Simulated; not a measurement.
# AlGaN₂: Seebeck coefficient of holes by LDA and r²SCAN

AlGaN₂, trigonal, space group P3m1 (No. 156), a = 3.119 Å and c = 5.053 Å. The same cell, computed in the unnamed code with LDA and r²SCAN; rigid bands, constant relaxation time.

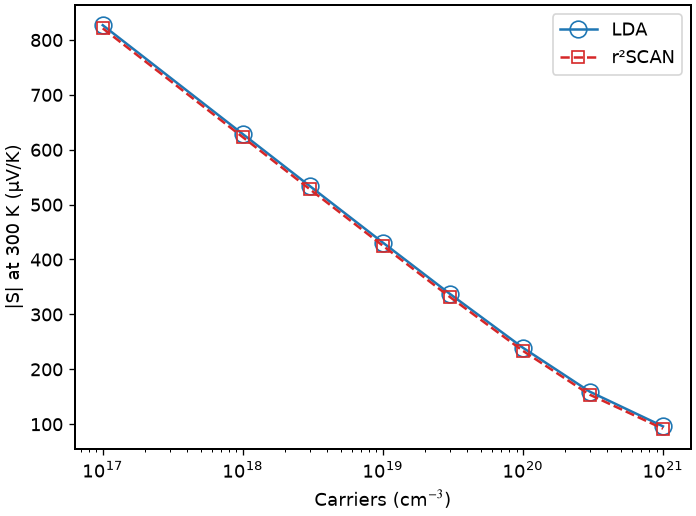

| functional | gap (eV) | |S| at 10²⁰ cm⁻³ (µV/K) |
| --- | --- | --- |
| LDA | 3.09 | 239 |
| r²SCAN | 3.58 | 234 |

The gap ranges from 3.09 to 3.58 eV, but |S| of holes at 10²⁰ cm⁻³ differs by only 6 µV/K: with one kind of carrier S depends on the shape of its own band edge, not on the gap. Whether AlGaN₂ takes this structure at room conditions isn't tested here.

Wall times in the study that this comes from, which may hold more runs than are used here (unnamed code, AlGaN2, 4 atoms), all on 2 threads of Arm Neoverse V2, shared host:

| run | level | k-mesh | cutoff | dense mesh | runs | wall time |
| --- | --- | --- | --- | --- | --- | --- |
| SCF | LDA | 6×6×4 | 420 eV | – | 1 | 1.4 s |
| cell relaxation | LDA | 9×9×6 | 420 eV | – | 2 | 6.8 to 20 s each |
| SCF, dense-mesh levels and bands, from a saved state | LDA | 9×9×6 | 420 eV | 18×18×10 | 1 | 13 s |
| SCF and states at listed k-points, from a saved state | LDA | 9×9×6 | 420 eV | – | 1 | 5.9 s |
| SCF | r2SCAN | 9×9×6 | 500 eV | – | 1 | 5.5 s |
| SCF, dense-mesh levels and bands, from a saved state | r2SCAN | 9×9×6 | 500 eV | 18×18×10 | 1 | 21 s |
| SCF and states at listed k-points, from a saved state | r2SCAN | 9×9×6 | 500 eV | – | 1 | 9.2 s |
